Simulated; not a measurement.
BaN$_{2}$: single-point calculation

System: BaN$_{2}$ (6 atoms in the cell).
Method: DFT, PBE, plane waves, PAW, no spin polarisation.

The structure derives from an entry of the Crystallography Open Database. Figures and captions count atoms from 1; the log counts them from 0 in places.

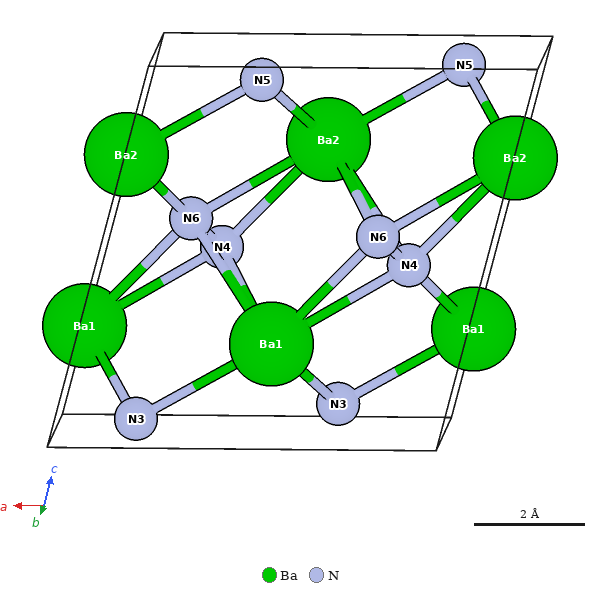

Figure 1. The structure (ball-and-stick view of the cell 2 times as large as that of the calculation, set on its symmetry axes, seen at an oblique angle; atoms are numbered from 1 in the order of the input). An atom can appear more than once, as a periodic image. Near neighbours in the periodic cell (some may lie outside the picture): Ba has 10 N at 2.63 to 3.04 Å; N has 5 Ba at 2.63 to 3.04 Å and 1 N at 1.23 Å.

## Results in brief

```json
{"quantity": "outcome", "value": "converged"}
{"quantity": "space group (tolerance 0.01 Å)", "value": "C2/c (15)"}
{"quantity": "electrons treated", "value": "40"}
{"quantity": "free energy", "value": "−13438.2124 eV"}
{"quantity": "Fermi energy", "value": "9.501 eV"}
{"quantity": "pressure", "value": "1.41 GPa"}
{"quantity": "largest force (length of the vector)", "value": "0.036 eV/Å"}
{"quantity": "hardware", "value": "4 threads of Arm Neoverse V1, 24 GiB of memory available, shared host"}
{"quantity": "wall time", "value": "3.3 s (CPU time 13 s)"}
{"quantity": "peak memory", "value": "0.49 GiB"}
```

## Notes

Settings chosen away from the usual ones: scf.n_extra_bands = 4, scf.occupations.width = null, scf.occupations.method = "tetrahedron_uncorrected", basis.ecutwfc = "36.7 Ry".

## Input file
```yaml
crystal:
  lattice:
    - [3.561377856484, -2.196823644094, -0.003129494704778]
    - [3.561377856484, 2.196823644094, -0.003129494704778]
    - [-1.85122966874, -1.256241764521e-17, 7.053381714868]
  atoms:
    - { symbol: Ba, position: [0.793353822892, 0.206646177108, 0.25] }
    - { symbol: Ba, position: [0.206646177108, 0.793353822892, 0.75] }
    - { symbol: "N", position: [0.150953138373, 0.4441533990505, 0.04604896185807] }
    - { symbol: "N", position: [0.5558466009495, 0.849046861627, 0.4539510381419] }
    - { symbol: "N", position: [0.849046861627, 0.5558466009495, 0.9539510381419] }
    - { symbol: "N", position: [0.4441533990505, 0.150953138373, 0.5460489618581] }
basis:
  ecutwfc: "36.7 Ry"
  ecutrho_ratio: 4
kpoints:
  mp_grid: { grid: [6, 6, 4] }
hamiltonian:
  xc: pbe
scf:
  occupations: { method: tetrahedron_uncorrected }
  n_extra_bands: 4
output:
  forces: true
  stress: true
  write_density: true
  write_potential: true
  elf: true
  volumetric_format: npy
```

Launch command:
```bash
dft run input.yaml --threads 4 --pin off --max-ram 8192MiB --backend cpu --events-out ev --progress --plain --runs-dir out
```

## Log
```
scf.n_extra_bands = 4 over 20 filled bands (N_el = 40.0): the run solves 24 bands
Engine: dft, aarch64-unknown-linux-gnu
Pseudopotentials: kind: paw
Pseudopotential: Ba, paw, valence charge 10, recommended cutoff 420 eV (normal), Ba.paw
Pseudopotential: N, paw, valence charge 5, recommended cutoff 420 eV (normal), N.paw
Functional definition: PBE
  parameter kappa = 0.804
  parameter beta = 0.06672455060314922
  exchange = pbe_x(kappa = kappa, mu = beta*pi^2/3)
  correlation = pbe_c(beta = beta)
Crystal: 6 atoms, lattice volume = 110.342 Å³
Basis set: ecut = 499.3289376138798 eV, 2785 PW (Γ), exchange–correlation on 64×64×108 points (8 copies of the dense FFT grid, shifted against one another)
Bands: 24, of which v1, the nominal top of the filled ones, is band 20 counted from 1 (19 counted from 0)
Symmetry: 4 space group operations
Space group: C2/c (ITA 15), of the structure as read, at distance tolerance 4.8e-5 Å
k-points: 47 of 144
Non-local potential: Ba, projectors of the file, l = 0: 3, l = 1: 2, l = 2: 2, l = 3: 2
Non-local potential: N, projectors of the file, l = 0: 2, l = 1: 2, l = 2: 1
PAW form: soft (Blöchl's): semilocal exchange-correlation on the pseudo side does not see the compensation charge
PAW one-centre angular grid: Ba, 194 points (default); XC on 64 Gauss nodes
PAW one-centre angular grid: N, 110 points (default); XC on 64 Gauss nodes
Initial density: superposition of atomic densities (neutral atoms: chi_scale 0, normalization atom), corrected by the library's trained network
Initial wavefunctions: pseudopotential atomic-orbital guess
Functional: x = pbe(κ = 0.804, μ = 0.2195149727645171), c = pbe(β = 0.06672455060314922)
SCF iter   1: F=—  HF=-13438.209370 eV  |F-HF|=—  |Δ(HF+E_count)|=         —  Δρ=5.29e-3  dr2=2.17e-2  ethr=1.77e-3  ⟨swp⟩=8.5  Hψ=6658  notcnv=0
preconditioner: auto → Kerker (q_TF=auto, 2.304 Å⁻¹)  [metal: no gap  n_scr=28 (ndim 8)  ℏωp=20.0 eV  f_vac=0.000]
SCF iter   2: F=—  HF=-13438.211621 eV  |F-HF|=—  |Δ(HF+E_count)|=   2.25e-3  Δρ=2.78e-3  dr2=8.40e-3  ethr=5.43e-5  ⟨swp⟩=2.0  Hψ=1733  notcnv=0
SCF iter   3: F=—  HF=-13438.212286 eV  |F-HF|=—  |Δ(HF+E_count)|=   6.65e-4  Δρ=6.52e-4  dr2=4.88e-4  ethr=2.10e-5  ⟨swp⟩=3.3  Hψ=2167  notcnv=0
SCF iter   4: F=—  HF=-13438.212465 eV  |F-HF|=—  |Δ(HF+E_count)|=   1.79e-4  Δρ=1.83e-4  dr2=3.41e-5  ethr=1.22e-6  ⟨swp⟩=4.0  Hψ=2309  notcnv=0
SCF iter   5: F=—  HF=-13438.212427 eV  |F-HF|=—  |Δ(HF+E_count)|=   3.85e-5  Δρ=8.80e-5  dr2=9.29e-6  ethr=8.53e-8  ⟨swp⟩=3.0  Hψ=1945  notcnv=0
SCF iter   6: F=—  HF=-13438.212427 eV  |F-HF|=—  |Δ(HF+E_count)|=   3.34e-7  Δρ=1.90e-5  dr2=4.67e-7  ethr=2.32e-8  ⟨swp⟩=2.9  Hψ=1858  notcnv=0
SCF iter   7: F=-13438.212427 eV  HF=-13438.212427 eV  |F-HF|=1.34e-8  |Δ(HF+E_count)|=   3.91e-7  Δρ=4.76e-6  dr2=2.96e-8  ethr=2.50e-10  ⟨swp⟩=9.0  Hψ=8874  notcnv=0
SCF 1 converged in 7 iterations: F = -13438.212427 eV  dr2 = 2.96e-8
  greatest PAW one-centre occupation: 0.954 electrons in one spin orbital (limit 2), on the Ba atom at site 1 (counted from 0), in its partial waves of l = 0
SCF converged after 7 iterations
Free energy (F): -13438.212427 eV
Harris-Foulkes:  -13438.212427 eV  (|F-HF|=1.34e-8)
Internal energy: -13438.211925 eV  (E = F + TS)
E sigma→0 (E₀):  -13438.212427 eV
Entropy (-TS):   -0.000502 eV (-0.084 meV/atom)
Fermi energy:    9.501401 eV
--- Per-component energies (eV) ---
  E_band       = -97.082164
  E_kinetic    = 855.993525
  E_local      = -1496.333436  (includes V_loc(G=0)·N_el)
  E_nonlocal   = 300.985554
  E_hartree    = 482.142618
  E_xc         = -575.172322
  E_vxc        = -574.799632  (∫ρ·V_xc dr)
  E_paw        = -10960.074113  (= ΣΔE_a)
  E_vpaw       = -147.210489  (= ΣTr[D̂ρ^β])
  E_aug_tail   = 0.000074  (compensation charges beyond the density's cutoff)
  E_ewald      = -2045.753826
  E_smearing   = -0.000502  (= −TS)
  E_closure    = -0.000000  (closes the sum)
  Σ components = -13438.212427   (vs F -13438.212427, Δ=0.00e0)
--- Forces (eV/Å), atoms counted from 1 ---
  atom   1  Ba     0.00000000    -0.01480819     0.00000000
  atom   2  Ba    -0.00000000     0.01480819    -0.00000000
  atom   3  N      0.01615615     0.00124307    -0.03233496
  atom   4  N     -0.01615615     0.00124307     0.03233496
  atom   5  N     -0.01615615    -0.00124307     0.03233496
  atom   6  N      0.01615615    -0.00124307    -0.03233496
  max |Σ_I F_I| component: 0.00e0 eV/Å
--- Stress (GPa, compression-positive) ---
        1.507684       0.000000      -0.049744
        0.000000       1.616126      -0.000000
       -0.049744      -0.000000       1.106431
  P = ⅓ Tr σ = 1.4101 GPa (14.101 kbar)
--- Band table (eV; the first three rows and the last of 47) ---
  k-point 0: bands = ["-18.3275", "-18.1907", "-12.5445", "-12.3572", "-3.8309", "-3.4490", "-3.4267", "-3.4248", "-3.3452", "-3.2684", "-0.6911", "-0.6498", "2.4567", "2.7087", "2.8143", "2.8644", "3.3129", "3.5551", "8.7539", "8.7676", "8.9761", "9.8490", "11.9689", "12.3771"]
  k-point 1: bands = ["-18.3081", "-18.2114", "-12.5163", "-12.3838", "-3.7774", "-3.5132", "-3.4281", "-3.4235", "-3.3313", "-3.2772", "-0.6806", "-0.6522", "2.4949", "2.5285", "2.6623", "3.1103", "3.3224", "3.6145", "8.8365", "8.8547", "8.9809", "9.5897", "11.9069", "12.3037"]
  k-point 2: bands = ["-18.2603", "-18.2603", "-12.4493", "-12.4493", "-3.6465", "-3.6465", "-3.4305", "-3.4305", "-3.3013", "-3.3013", "-0.6621", "-0.6621", "2.4319", "2.4319", "2.8707", "2.8707", "3.5745", "3.5745", "8.9411", "8.9411", "9.1649", "9.1649", "11.8533", "11.8533"]
  k-point 46: bands = ["-18.1582", "-18.1582", "-12.4940", "-12.4940", "-4.0236", "-4.0236", "-3.7988", "-3.7988", "-3.7578", "-3.7578", "-0.4140", "-0.4140", "2.6745", "2.6745", "2.9738", "2.9738", "3.8282", "3.8282", "8.2240", "8.2240", "10.3478", "10.3478", "13.2193", "13.2193"]
```

## File v_z.tsv
```
# z_ang	v_es[eV]	v_tot[eV]
# format = dft-planar-average/11
# xc	pbe
# density_cutoff_ev	1997.3157504555193
# datasets	Ba=:simpson_from_first_knot:soft	N=:simpson_from_first_knot:soft
# lattice	3.561377856	-2.196823644	-0.003129495
# lattice	3.561377856	2.196823644	-0.003129495
# lattice	-1.851229669	-0.000000000	7.053381715
# sites	6
# site	56	3.098570439	-1.288893228	1.760215934
# site	56	2.172955605	1.288893228	5.286906791
# site	7	2.034152040	0.644109265	0.322938523
# site	7	4.162988838	0.644109265	3.197493345
# site	7	3.237374004	-0.644109265	6.724184203
# site	7	1.108537206	-0.644109265	3.849629380
0.000000	4.274117e0	-5.457635e0
0.135042	4.390737e0	-5.319497e0
0.270084	4.696097e0	-4.933652e0
0.405126	5.055710e0	-4.462315e0
0.540168	5.387128e0	-4.046515e0
0.675210	5.688912e0	-3.711236e0
0.810253	5.766678e0	-3.639733e0
0.945295	5.439514e0	-3.992679e0
1.080337	4.665376e0	-4.840678e0
1.215379	3.576267e0	-6.078546e0
1.350421	2.504777e0	-7.340666e0
1.485463	1.619259e0	-8.401533e0
1.620505	9.822706e-1	-9.165515e0
1.755547	6.498237e-1	-9.563870e0
1.890589	6.498237e-1	-9.563870e0
2.025631	9.822706e-1	-9.165515e0
2.160673	1.619259e0	-8.401533e0
2.295716	2.504777e0	-7.340666e0
2.430758	3.576267e0	-6.078546e0
2.565800	4.665376e0	-4.840678e0
2.700842	5.439514e0	-3.992679e0
2.835884	5.766678e0	-3.639733e0
2.970926	5.688912e0	-3.711236e0
3.105968	5.387128e0	-4.046515e0
3.241010	5.055710e0	-4.462315e0
3.376052	4.696097e0	-4.933652e0
3.511094	4.390737e0	-5.319497e0
3.646136	4.274117e0	-5.457635e0
3.781179	4.390737e0	-5.319497e0
3.916221	4.696097e0	-4.933652e0
4.051263	5.055710e0	-4.462315e0
4.186305	5.387128e0	-4.046515e0
4.321347	5.688912e0	-3.711236e0
4.456389	5.766678e0	-3.639733e0
4.591431	5.439514e0	-3.992679e0
4.726473	4.665376e0	-4.840678e0
4.861515	3.576267e0	-6.078546e0
4.996557	2.504777e0	-7.340666e0
5.131599	1.619259e0	-8.401533e0
5.266642	9.822706e-1	-9.165515e0
5.401684	6.498237e-1	-9.563870e0
5.536726	6.498237e-1	-9.563870e0
5.671768	9.822706e-1	-9.165515e0
5.806810	1.619259e0	-8.401533e0
5.941852	2.504777e0	-7.340666e0
6.076894	3.576267e0	-6.078546e0
6.211936	4.665376e0	-4.840678e0
6.346978	5.439514e0	-3.992679e0
6.482020	5.766678e0	-3.639733e0
6.617062	5.688912e0	-3.711236e0
6.752105	5.387128e0	-4.046515e0
6.887147	5.055710e0	-4.462315e0
7.022189	4.696097e0	-4.933652e0
7.157231	4.390737e0	-5.319497e0
```

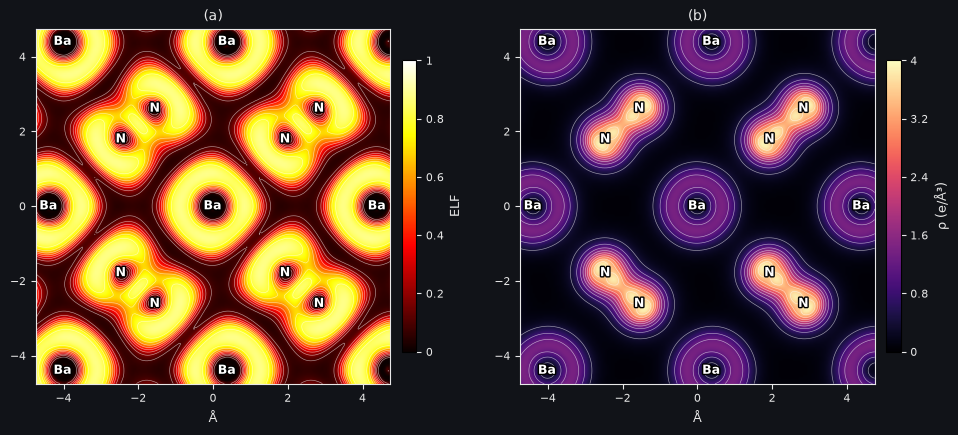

Figure 2. (a) ELF; (b) valence pseudo-density on the (101̄) plane of the conventional cell. Atoms in the plane: Ba and N. N–N (1.23 Å): the density is about 3.3 e/Å³ at the midpoint; the ELF peaks at about 0.85 between the atoms (inside overlapping PAW spheres, so only a guide); a double or triple bond. Ba–N (2.63 Å): the density is about 0.28 e/Å³ at the midpoint; the ELF is about 0.15 at the midpoint, which marks a contact without a shared pair. Away from the nuclei the density in this plane falls to 0.05 e/Å³ at its lowest. The strong features right at Ba lie inside the PAW spheres (semicore, d or f shells) and say nothing about bonding. The fields are those of the smooth PAW valence density.

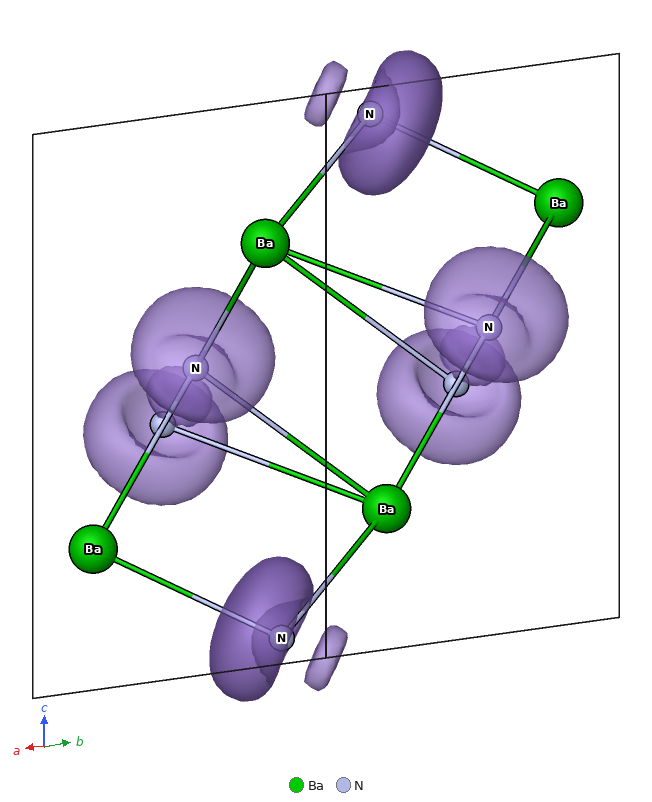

Figure 3. Isosurface of the electron localisation function at 0.75 (purple), seen along [110]. Only the valence region is drawn (cores and ρ < 0.01 e/Å³ removed). Sticks mark near contacts. The outline is the cell set on symmetry axes. Profiles from the grid: N–N (1.23 Å): the ELF peaks at about 0.85 between the atoms (inside overlapping PAW spheres, so only a guide) (a double or triple bond).
